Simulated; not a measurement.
# GdSe₂: which moments are parallel?

GdSe₂ (space group P4/nmm, No. 129). Collinear spins, PBEsol+U. Arrows show the moments; their direction in space is only a way to draw them. Other atoms are drawn small. Thin lines mark a cell that repeats in the calculation.

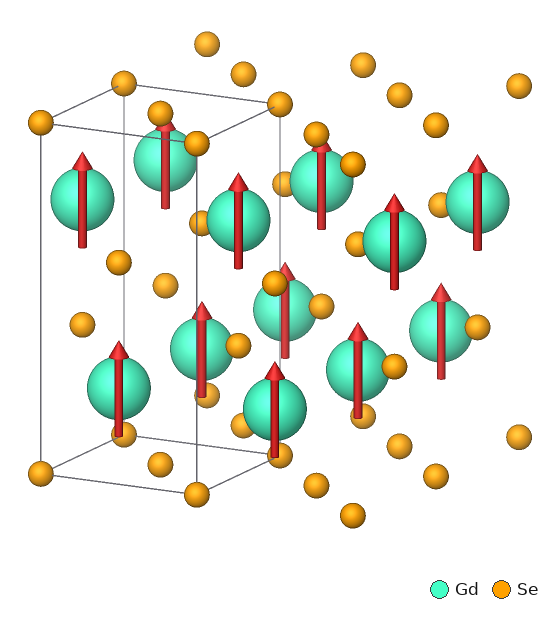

The Gd atoms carry 7.03 μB each, as the program attributes them to the atoms. All Gd moments point the same way: the order is ferromagnetic. Whether this order is the lowest in energy takes runs of other orders to tell.

Run time: 38 s on 4 threads of Arm Neoverse V1, shared host (SCF, PBEsol+U, spin-polarised, GdSe2, 6 atoms, k-mesh 8×8×4, cutoff 420 eV).
